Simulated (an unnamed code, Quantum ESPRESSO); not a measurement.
## Mo: vibrational entropy S against temperature, fitted and tested on a withheld row

System: Mo, 1 Mo in the cell, space group Im-3m. Cell as run: a = 2.736, b = 2.736, c = 2.736 Å, angles 109.5, 109.5, 109.5°, 1 atoms.

Method: DFT PBE, scalar-relativistic, plane waves, PseudoDojo norm-conserving pseudopotentials (Quantum ESPRESSO 7.5). Settings shared by all rows: cutoff 72 Ry, 16×16×16 k-mesh, Marzari-Vanderbilt occupations, smearing width 0.02 Ry, 4×4×4 q-mesh, acoustic sum rule “crystal”, DOS mesh 20×20×20. λ is 0.51 by Gaussian broadening on the dense mesh and 0.43 by the unnamed code's sums without a broadening; neither is converged in the meshes. These are harmonic frequencies at zero temperature: anharmonic shifts and linewidths and thermal expansion are left out. The relaxation ran at 72 Ry, under the 80 Ry recommended for these files; the stress of so short a basis can leave the cell about one per cent too small. The cutoff lies under the value recommended for these files.

Harmonic thermodynamic functions per atom, summed over the density of states scaled to three modes an atom; melting is ignored.

Computed values, one withheld:

| temperature (K) | vibrational entropy S (J/mol-atom/K) |
| --- | --- |
| 0 | 0.00 |
| 50 | 1.24 |
| 100 | 7.31 |
| 200 | 19.87 |
| 300 | 28.95 |
| 400 | 35.74 |
| 500 | 41.13 |
| 600 | 45.58 |
| 700 | 49.37 |
| 800 | 52.66 |
| 900 | 55.57 |
| 1000 | ? |

**Question.** Choose a law, fit it, and give the withheld vibrational entropy S (temperature = 1000 K).

**Law.** At high temperature the harmonic entropy is S = 3R [ln(T/θ₀) + 1] + b/T², with kθ₀ the geometric mean of ħω, so S − 3R ln T is a straight line in 1/T² (3R = 24.943 J/(mol K), T in K). Only rows from 300 K up are used. In symbols, S − 3R ln T = c0 + c1 (10⁴/T²), with vibrational entropy S in J/mol-atom/K.

**Fit.** Least squares on 7 rows: the means are 0.0413953 for 10⁴/T² and -113.873 for S − 3R ln T; the sums about the means are Sxx = 0.00744136 and Sxy = 0.0588308. So c1 = Sxy/Sxx = 7.9059 and c0 = -113.873 − c1 × 0.0413953 = -114.2.

| temperature (K) | 10⁴/T² | S − 3R ln T | computed | fit | computed − fit |
| --- | --- | --- | --- | --- | --- |
| 300 | 0.11111 | -113.3217 | 28.95 | 28.950 | 0.000 |
| 400 | 0.0625 | -113.7075 | 35.74 | 35.742 | -0.002 |
| 500 | 0.04 | -113.8835 | 41.13 | 41.130 | 0.000 |
| 600 | 0.027778 | -113.9812 | 45.58 | 45.581 | -0.001 |
| 700 | 0.020408 | -114.0362 | 49.37 | 49.368 | 0.002 |
| 800 | 0.015625 | -114.0769 | 52.66 | 52.660 | 0.000 |
| 900 | 0.012346 | -114.1049 | 55.57 | 55.572 | -0.002 |

The intercept is 3R (1 − ln θ₀), so θ₀ = exp(1 − c0/3R) = 265 K, or 184 cm⁻¹.

**Prediction.** At temperature = 1000 K, 10⁴/T² = 0.01, the fit gives S − 3R ln T = -114.1209, so the law predicts 58.182 J/mol-atom/K. The computed value is 58.18 J/mol-atom/K, within one unit of its last digit of the prediction. The row lies beyond the fitted rows, so this is an extrapolation.

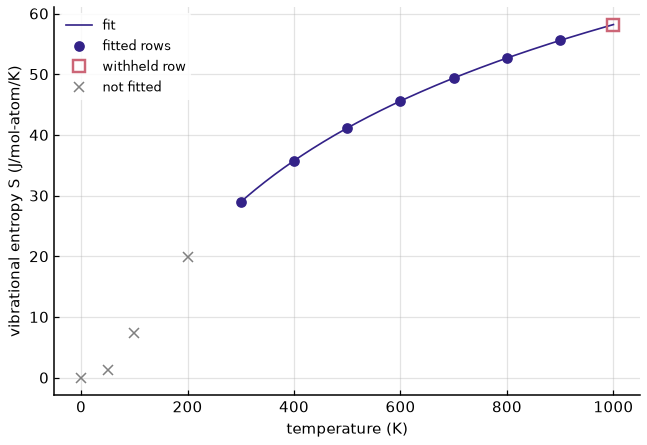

The rows, the fitted law and the withheld row.

Measured cost of this study's runs, whether or not they are used above (PBE, Mo, 1 atom, k-mesh 16×16×16, cutoff 72 Ry, q-mesh 4×4×4), on shared hosts:

| program | run | hardware | wall time |
| --- | --- | --- | --- |
| Quantum ESPRESSO's ph.x | phonons by linear response | 8 MPI ranks of Intel Xeon at 2.70GHz | 35 min |
| Quantum ESPRESSO's matdyn.x | phonon density of states, Eliashberg function | 1 thread of Intel Xeon at 2.70GHz | 59 s |

Each time is that of one step. Some steps read the files of earlier runs, which need not all be listed here.

[Hosts, paths, dates, database ids (printed as entryN), source tags and the programs' standing remarks are cut or masked in the printed files.]
